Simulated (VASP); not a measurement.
# Sr2TaGaO6: what each functional gives, and what it costs, part 2 of 5

Wanted: bands and gap of Sr2TaGaO6 from one functional after another. The start is a cell from a database of measured crystal structures.

VASP 6.6.1, plane waves and PAW; the level of theory is named at each step.

Still holding for the runs below: Spin-orbit coupling is off here; with elements this heavy it splits and shifts levels by tenths of an eV or more.

So far, least gap on mesh and path (eV): step 2 (bands, level LDA, k 4×4×4) 3.93.

## Step 3: Bands with r2SCAN, k 4×4×4

This step: r2SCAN; plane waves and PAW (Sr_sv, Ta_pv, Ga_d, O) (VASP 6.6.1).

r2SCAN adds the kinetic-energy density, costs more than a GGA and is run with LASPH.

INCAR

```
SYSTEM = Sr2TaGaO6
PREC = Accurate
ENCUT = 520
EDIFF = 1E-06
NELM = 100
ISMEAR = 0
SIGMA = 0.02
LREAL = .FALSE.
ALGO = Normal
METAGGA = R2SCAN
LASPH = .TRUE.
NBANDS = 64
LORBIT = 11
LWAVE = .FALSE.
LCHARG = .FALSE.
KPAR = 8
```

POSCAR

```
Sr2TaGaO6
1.0
   -2.7876950000      2.7876950000      3.9474500000
    2.7876950000     -2.7876950000      3.9474500000
    2.7876950000      2.7876950000     -3.9474500000
Sr Ta Ga O
2 1 1 6
Direct
    0.7500000000      0.2500000000      0.5000000000
    0.2500000000      0.7500000000      0.5000000000
    0.5000000000      0.5000000000      0.0000000000
    0.0000000000      0.0000000000      0.0000000000
    0.2499000000      0.2499000000      0.0000000000
    0.7501000000      0.7501000000      0.0000000000
    0.2327000000      0.2671000000      0.4998000000
    0.2671000000      0.7673000000      0.0344000000
    0.7673000000      0.7329000000      0.5002000000
    0.7329000000      0.2327000000      0.9656000000
```

KPOINTS

```
Automatic mesh
0
Gamma
4 4 4
0 0 0
```

KPOINTS_OPT

```
Line mode
12
Line-mode
Reciprocal
  0.00000000   0.00000000   0.00000000 GAMMA
  0.00000000   0.00000000   0.50000000 X

  0.00000000   0.00000000   0.50000000 X
 -0.24936026   0.24936026   0.50000000 Y

 -0.24936026   0.24936026   0.50000000 Y
 -0.37468013   0.37468013   0.37468013 S

 -0.37468013   0.37468013   0.37468013 S
  0.00000000   0.00000000   0.00000000 GAMMA

  0.00000000   0.00000000   0.00000000 GAMMA
  0.50000000   0.50000000  -0.50000000 Z

  0.50000000   0.50000000  -0.50000000 Z
  0.37468013   0.62531987  -0.37468013 S1

  0.37468013   0.62531987  -0.37468013 S1
  0.00000000   0.50000000   0.00000000 N

  0.00000000   0.50000000   0.00000000 N
  0.25000000   0.25000000   0.25000000 P

  0.25000000   0.25000000   0.25000000 P
  0.50000000   0.50000000  -0.24936026 Y1

  0.50000000   0.50000000  -0.24936026 Y1
  0.50000000   0.50000000  -0.50000000 Z

  0.00000000   0.00000000   0.50000000 X
  0.25000000   0.25000000   0.25000000 P
```

Potentials, in the order of the species: Sr_sv, Ta_pv, Ga_d and O (PBE family, release 64).

The run is started by

```console
$ mpirun -np 8 vasp_std
```

The log of the run:

```text
[banner, memory and clock lines left out]
running    8 mpi-ranks, on    1 nodes
 distrk:  each k-point on    1 cores,    8 groups
 distr:  one band on    1 cores,    1 groups

 POSCAR found type information on POSCAR SrTaGaO
 POSCAR found :  4 types and      10 ions
 [... a notice as in an earlier step ...]

 [... a notice as in an earlier step ...]

 LDA part: xc-table for (None), standard interpolation
 POSCAR, INCAR and KPOINTS ok, starting setup
 FFT: planning ... GRIDC
 FFT: planning ... GRID_SOFT
 FFT: planning ... GRID
 WAVECAR not read
 entering main loop
       N       E                     dE             d eps       ncg     rms          rms(c)
DAV:   1     0.712422428022E+03    0.71242E+03   -0.39216E+04  2136   0.162E+03
DAV:   2    -0.799682433072E+02   -0.79239E+03   -0.71489E+03  2008   0.487E+02
DAV:   3    -0.185571003629E+03   -0.10560E+03   -0.10325E+03  2184   0.144E+02
DAV:   4    -0.191703505047E+03   -0.61325E+01   -0.60566E+01  2704   0.313E+01
DAV:   5    -0.191885963463E+03   -0.18246E+00   -0.18209E+00  2432   0.453E+00    0.421E+01
DAV:   6    -0.156093562303E+03    0.35792E+02   -0.21711E+01  2480   0.352E+01    0.184E+01
DAV:   7    -0.156567162306E+03   -0.47360E+00   -0.30371E+00  2240   0.758E+00    0.116E+01
DAV:   8    -0.156666617912E+03   -0.99456E-01   -0.62524E-01  2200   0.469E+00    0.257E+00
DAV:   9    -0.156608725466E+03    0.57892E-01   -0.16094E-01  2496   0.247E+00    0.512E-01
DAV:  10    -0.156610778725E+03   -0.20533E-02   -0.93504E-03  2240   0.521E-01    0.231E-01
DAV:  11    -0.156610966241E+03   -0.18752E-03   -0.12121E-03  2496   0.183E-01    0.928E-02
DAV:  12    -0.156611009649E+03   -0.43408E-04   -0.19357E-04  2456   0.895E-02    0.354E-02
DAV:  13    -0.156611011306E+03   -0.16580E-05   -0.24782E-05  2368   0.305E-02    0.938E-03
DAV:  14    -0.156611011140E+03    0.16638E-06   -0.29439E-06  2056   0.100E-02
   1 F= -.15661101E+03 E0= -.15661101E+03  d E =-.683174E-41
 Start KPOINTS_OPT (optional k-point list driver)
k-point batch [1-14\132]
       N       E                     dE             ncg
DAV:   1     0.256340354578E+04   -0.14657E+05     2112
DAV:   2    -0.850163437400E+04   -0.11065E+05     1944
DAV:   3    -0.100358540688E+05   -0.15342E+04     2240
DAV:   4    -0.101116213973E+05   -0.75767E+02     2440
DAV:   5    -0.101139445831E+05   -0.23232E+01     2568
DAV:   6    -0.101139892441E+05   -0.44661E-01     2336
DAV:   7    -0.101139899894E+05   -0.74533E-03     2576
DAV:   8    -0.101139900034E+05   -0.13975E-04     2136
DAV:   9    -0.101139900036E+05   -0.20388E-06     1600
[...]
k-point batch [127-132\132]
       N       E                     dE             ncg
DAV:   1     0.180507598822E+05   -0.11613E+05      912
DAV:   2     0.134255635557E+05   -0.46252E+04      824
DAV:   3     0.128041100984E+05   -0.62145E+03      968
DAV:   4     0.127721383971E+05   -0.31972E+02     1056
DAV:   5     0.127711125711E+05   -0.10258E+01     1112
DAV:   6     0.127710948537E+05   -0.17717E-01     1040
DAV:   7     0.127710943799E+05   -0.47382E-03     1120
DAV:   8     0.127710943752E+05   -0.46254E-05      936
DAV:   9     0.127710943752E+05   -0.69762E-07      712
```

The job ended after 4.2 min (8 MPI ranks of Intel Xeon 6975P-C (Granite Rapids), shared host; peak memory 3.5 GiB; 27 min of CPU time).

From OUTCAR (step 3):

```text
The static configuration has the point symmetry C_4h.

 Found     14 irreducible k-points:

   NELECT =      80.0000    total number of electrons

 E-fermi :   3.0844

 k-point     1 :       0.0000    0.0000    0.0000
  band No.  band energies     occupation
    ...
     36       2.3131      2.00000
     37       2.3131      2.00000
     38       2.8190      2.00000
     39       2.8980      2.00000
     40       2.8980      2.00000
     41       7.4253      0.00000
     42       7.4253      0.00000
     43       7.4532      0.00000
     44       8.8702      0.00000
     45       8.9324      0.00000
    ...

 k-point     2 :       0.2500    0.0000    0.0000
  band No.  band energies     occupation
    ...
     36       2.3463      2.00000
     37       2.3692      2.00000
     38       2.5049      2.00000
     39       2.5364      2.00000
     40       2.6976      2.00000
     41       7.6457      0.00000
     42       7.6909      0.00000
     43       7.7242      0.00000
     44       9.6107      0.00000
     45       9.7523      0.00000
    ...

  Total        0.8939364      0.8939364      1.1876000      0.0000004     -0.0000000      0.0000000
  in kB       11.6721287     11.6721287     15.5064943      0.0000048     -0.0000000      0.0000000
  external PRESSURE =      12.9502506 kB  Pullay stress =       0.0000000 kB

 POSITION                                       TOTAL-FORCE (eV/Angst)
 -----------------------------------------------------------------------------------
     -0.00000      2.78770      1.97372        -0.000000      0.000000     -0.000000
      2.78770     -0.00000      1.97372        -0.000000      0.000000     -0.000000
      0.00000      0.00000      3.94745        -0.000000      0.000000     -0.000000
      0.00000      0.00000      0.00000        -0.000000      0.000000     -0.000000
      0.00000      0.00000      1.97294        -0.000000      0.000000     -0.068489
      0.00000      0.00000      5.92196        -0.000000      0.000000      0.068489
      1.48919      1.29739      0.00000        -0.000924     -0.066948     -0.000000
      1.49030     -1.29851      3.94745         0.066948     -0.000924     -0.000000
      1.29851      1.49030      3.94745         0.000924      0.066948     -0.000000
      1.29739      4.08620      0.00000        -0.066948      0.000924     -0.000000
 -----------------------------------------------------------------------------------
    total drift:                                0.000000      0.000000     -0.000000

  FREE ENERGIE OF THE ION-ELECTRON SYSTEM (eV)
  ---------------------------------------------------
  free  energy   TOTEN  =      -156.6110111401 eV

  energy  without entropy=     -156.6110111401  energy(sigma->0) =     -156.61101114

 total charge
# of ion       s       p       d       tot
------------------------------------------
    1        1.998   5.882   0.181   8.061
    2        1.998   5.882   0.181   8.061
    3        0.377   6.385   2.112   8.875
    4        0.598   0.708  10.292  11.598
    5        1.562   3.543   0.000   5.105
    6        1.562   3.543   0.000   5.105
    7        1.562   3.543   0.000   5.105
    8        1.562   3.543   0.000   5.105
    9        1.562   3.543   0.000   5.105
   10        1.562   3.543   0.000   5.105
--------------------------------------------------
tot         14.343  40.114  12.768  67.225

[... 8 parts as in an earlier step ...]

[... 5 further parts left out ...]
```

The PAW data sets were made with PBE, which is usual practice but a small mismatch for other functionals.

Numbers from this step:

```yaml
free_energy_toten: -156.6110 eV
fermi_energy: 3.084 eV
pressure: 1.295 GPa
least_gap_on_mesh_and_path: 4.527 eV
least_direct_gap_on_mesh_and_path: 4.527 eV
```

Electronic bands along the path, in eV, zero at the valence-band top; v1 is the highest filled band, c1 the lowest empty one:

| point | v4 | v3 | v2 | v1 | c1 | c2 | c3 | c4 |
| --- | --- | --- | --- | --- | --- | --- | --- | --- |
| Γ | -0.58 | -0.08 | 0.00 | 0.00 | 4.53 | 4.53 | 4.56 | 5.97 |
| X | -1.44 | -0.98 | -0.97 | -0.07 | 4.70 | 5.39 | 5.68 | 6.13 |
| Y | -1.44 | -1.18 | -0.54 | -0.53 | 5.11 | 5.14 | 5.69 | 6.56 |
| S | -1.12 | -1.05 | -0.77 | -0.30 | 4.87 | 5.49 | 5.54 | 6.48 |
| Γ | -0.58 | -0.08 | 0.00 | 0.00 | 4.53 | 4.53 | 4.56 | 5.97 |
| Z | -1.52 | -0.94 | -0.94 | -0.09 | 4.72 | 5.69 | 5.69 | 5.86 |
| S1 | -1.12 | -1.05 | -0.77 | -0.30 | 4.87 | 5.49 | 5.54 | 6.48 |
| N | -0.66 | -0.57 | -0.45 | -0.43 | 4.92 | 4.97 | 5.03 | 7.87 |
| P | -1.48 | -1.18 | -0.55 | -0.55 | 5.14 | 5.14 | 5.55 | 6.68 |
| Y1 | -1.44 | -1.18 | -0.54 | -0.53 | 5.11 | 5.14 | 5.69 | 6.56 |
| Z | -1.52 | -0.94 | -0.94 | -0.09 | 4.72 | 5.69 | 5.69 | 5.86 |
| jump to X | -1.44 | -0.98 | -0.97 | -0.07 | 4.70 | 5.39 | 5.68 | 6.13 |
| P | -1.48 | -1.18 | -0.55 | -0.55 | 5.14 | 5.14 | 5.55 | 6.68 |

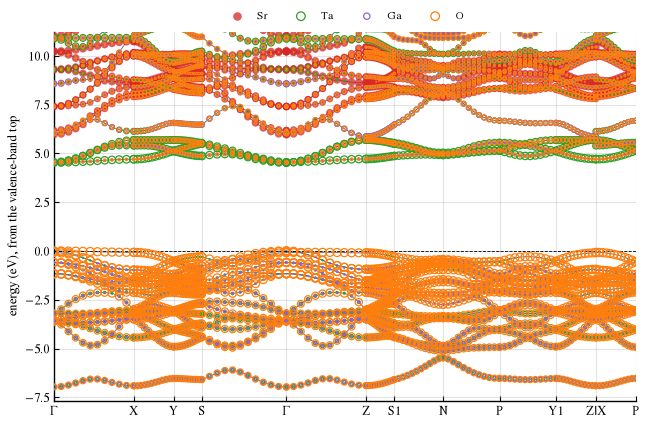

Electronic bands along the path; dots are coloured as in the legend, and their area grows with the weight.

Force by atom:

| atom | x (eV/Å) | y (eV/Å) | z (eV/Å) | size |
| --- | --- | --- | --- | --- |
| Sr1 | 0.0000 | 0.0000 | 0.0000 | 0.0000 |
| Sr2 | 0.0000 | 0.0000 | 0.0000 | 0.0000 |
| Ta3 | 0.0000 | 0.0000 | 0.0000 | 0.0000 |
| Ga4 | 0.0000 | 0.0000 | 0.0000 | 0.0000 |
| O5 | 0.0000 | 0.0000 | -0.0685 | 0.0685 |
| O6 | 0.0000 | 0.0000 | 0.0685 | 0.0685 |
| O7 | -0.0009 | -0.0669 | 0.0000 | 0.0670 |
| O8 | 0.0669 | -0.0009 | 0.0000 | 0.0670 |
| O9 | 0.0009 | 0.0669 | 0.0000 | 0.0670 |
| O10 | -0.0669 | 0.0009 | 0.0000 | 0.0670 |

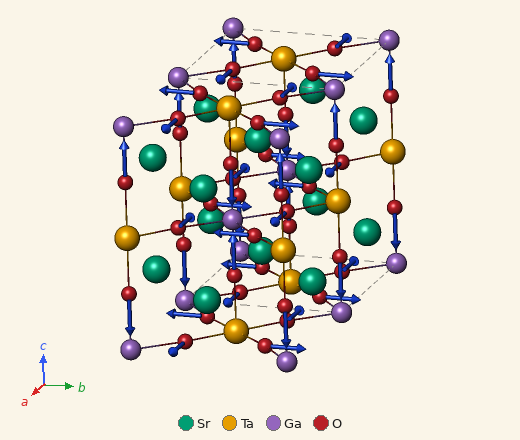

Force as arrows, the longest 0.0685 eV/Å. 2×1×1 conventional cells are drawn. Some periodic images of atoms are drawn too.

The gap is 4.53 eV, direct at Γ. Against LDA that is +0.59 eV; this run took 2.8 times the core time.

## Step 4: Bands with TB-mBJ, k 4×4×4

This step: TB-mBJ; plane waves and PAW (Sr_sv, Ta_pv, Ga_d, O) (VASP 6.6.1).

TB-mBJ is a local potential fitted to gaps: it costs far less than a hybrid but gives no energy.

Edit INCAR of step 3 so:

```diff
@@ -4,3 +4,3 @@
 EDIFF = 1E-06
-NELM = 100
+NELM = 150
 ISMEAR = 0
@@ -9,3 +9,3 @@
 ALGO = Normal
-METAGGA = R2SCAN
+METAGGA = MBJ
 LASPH = .TRUE.
```

POSCAR is that of step 3.

KPOINTS is that of step 3.

KPOINTS_OPT is that of step 3.

The run is started by

```console
$ mpirun -np 8 vasp_std
```

The log of the run:

```text
[... set-up lines as in an earlier step ...]
 entering main loop
       N       E                     dE             d eps       ncg     rms          rms(c)
DAV:   1     0.208864382808E+04    0.20886E+04   -0.38435E+04  2112   0.156E+03
DAV:   2     0.133693190582E+04   -0.75171E+03   -0.67737E+03  1976   0.455E+02
DAV:   3     0.123286955888E+04   -0.10406E+03   -0.10151E+03  2360   0.139E+02
DAV:   4     0.122813099920E+04   -0.47386E+01   -0.46674E+01  2544   0.295E+01
[...]
DAV:  68     0.124463936745E+04    0.24412E-04   -0.31720E-10   920   0.108E-04    0.187E-05
DAV:  69     0.124463938563E+04    0.18173E-04   -0.10999E-10   920   0.695E-05    0.150E-05
DAV:  70     0.124463938616E+04    0.52926E-06   -0.52444E-11   920   0.441E-05
   1 F= 0.12446394E+04 E0= 0.12446394E+04  d E =-.413319E-15
 Start KPOINTS_OPT (optional k-point list driver)
k-point batch [1-14\132]
       N       E                     dE             ncg
DAV:   1     0.385724769920E+04   -0.13363E+05     2152
DAV:   2    -0.714990846689E+04   -0.11007E+05     1992
DAV:   3    -0.861718017366E+04   -0.14673E+04     2256
DAV:   4    -0.868464659768E+04   -0.67466E+02     2424
DAV:   5    -0.868706690503E+04   -0.24203E+01     2664
DAV:   6    -0.868710462259E+04   -0.37718E-01     2320
DAV:   7    -0.868710534218E+04   -0.71958E-03     2584
DAV:   8    -0.868710535638E+04   -0.14205E-04     2168
DAV:   9    -0.868710535668E+04   -0.29359E-06     1632
[...]
k-point batch [127-132\132]
       N       E                     dE             ncg
DAV:   1     0.187309022011E+05   -0.10933E+05      896
DAV:   2     0.140368750822E+05   -0.46940E+04      832
DAV:   3     0.134217706824E+05   -0.61510E+03      968
DAV:   4     0.133891016256E+05   -0.32669E+02     1064
DAV:   5     0.133880958849E+05   -0.10057E+01     1120
DAV:   6     0.133880819211E+05   -0.13964E-01     1008
DAV:   7     0.133880817003E+05   -0.22084E-03     1144
DAV:   8     0.133880816952E+05   -0.50564E-05      928
DAV:   9     0.133880816951E+05   -0.10275E-06      688
```

The job ended after 3.1 min (8 MPI ranks; peak memory 3.6 GiB).

From OUTCAR (step 4):

```text
  Total     -197.5014421   -197.5014421   -197.5984578      0.0004217      0.0000000      0.0000000
  in kB    -2578.7765485  -2578.7765485  -2580.0432825      0.0055067      0.0000000      0.0000000
  external PRESSURE =   -2579.1987932 kB  Pullay stress =       0.0000000 kB

 POSITION                                       TOTAL-FORCE (eV/Angst)
 -----------------------------------------------------------------------------------
     -0.00000      2.78770      1.97372         0.000000      0.000000      0.000000
      2.78770     -0.00000      1.97372         0.000000      0.000000      0.000000
      0.00000      0.00000      3.94745         0.000000      0.000000      0.000000
      0.00000      0.00000      0.00000         0.000000      0.000000      0.000000
      0.00000      0.00000      1.97294         0.000000      0.000000     -0.498791
      0.00000      0.00000      5.92196         0.000000      0.000000      0.498791
      1.48919      1.29739      0.00000        -0.179132     -0.509338      0.000000
      1.49030     -1.29851      3.94745         0.509338     -0.179132      0.000000
      1.29851      1.49030      3.94745         0.179132      0.509338     -0.000000
      1.29739      4.08620      0.00000        -0.509338      0.179132      0.000000
 -----------------------------------------------------------------------------------
    total drift:                                0.000000      0.000000     -0.000000

  FREE ENERGIE OF THE ION-ELECTRON SYSTEM (eV)
  ---------------------------------------------------
  free  energy   TOTEN  =      1244.6393861564 eV

  energy  without entropy=     1244.6393861564  energy(sigma->0) =     1244.63938616

[... 2 parts as in an earlier step ...]

[... 1 further part left out ...]
[key lines of the parts left out:]
E-fermi :   3.9471
```

This functional is a potential without an energy, so its energies, forces and stress mean nothing and are not read.

Electronic bands along the path, in eV, zero at the valence-band top; v1 is the highest filled band, c1 the lowest empty one:

| point | v4 | v3 | v2 | v1 | c1 | c2 | c3 | c4 |
| --- | --- | --- | --- | --- | --- | --- | --- | --- |
| Γ | -0.62 | -0.06 | 0.00 | 0.00 | 5.28 | 5.28 | 5.30 | 6.92 |
| X | -1.26 | -0.95 | -0.94 | -0.06 | 5.51 | 6.11 | 6.29 | 6.93 |
| Y | -1.31 | -1.10 | -0.48 | -0.46 | 5.82 | 5.85 | 6.29 | 7.42 |
| S | -1.00 | -0.91 | -0.76 | -0.26 | 5.63 | 6.13 | 6.17 | 7.35 |
| Γ | -0.62 | -0.06 | 0.00 | 0.00 | 5.28 | 5.28 | 5.30 | 6.92 |
| Z | -1.33 | -0.91 | -0.91 | -0.08 | 5.51 | 6.29 | 6.29 | 6.78 |
| S1 | -1.00 | -0.91 | -0.76 | -0.26 | 5.63 | 6.13 | 6.17 | 7.35 |
| N | -0.61 | -0.51 | -0.48 | -0.45 | 5.66 | 5.69 | 5.73 | 8.36 |
| P | -1.30 | -1.11 | -0.48 | -0.48 | 5.85 | 5.85 | 6.19 | 7.50 |
| Y1 | -1.31 | -1.10 | -0.48 | -0.46 | 5.82 | 5.85 | 6.29 | 7.42 |
| Z | -1.33 | -0.91 | -0.91 | -0.08 | 5.51 | 6.29 | 6.29 | 6.78 |
| jump to X | -1.26 | -0.95 | -0.94 | -0.06 | 5.51 | 6.11 | 6.29 | 6.93 |
| P | -1.30 | -1.11 | -0.48 | -0.48 | 5.85 | 5.85 | 6.19 | 7.50 |

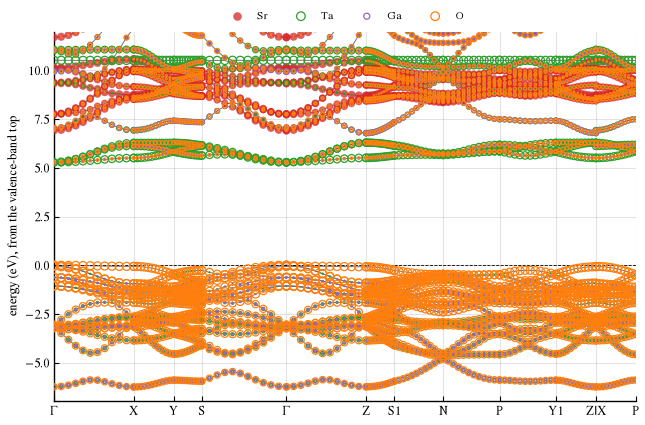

Electronic bands along the path; dots are coloured as in the legend, and their area grows with the weight.

The gap is 5.28 eV, direct at Γ. Against LDA that is +1.34 eV; this run took 2.1 times the core time.

[end of part 2 of 5]

[Lines on the potential files, build, host, timing and source positions are cut from VASP's logs without a mark.]

[Logs are printed without paths, hosts, clocks, repeated set-up lines and the standing remarks that a program may print on its own settings, such as how far it seeks lower states.]

[Hosts, paths, dates, database ids (printed as entryN), source tags and the programs' standing remarks are cut or masked in the printed files.]

[A measured line is paired with the nearest computed mode of its activity, which favours agreement.]

[In band tables of VASP the shares of atoms and orbitals are scaled to a sum of 1 inside the atoms' spheres.]
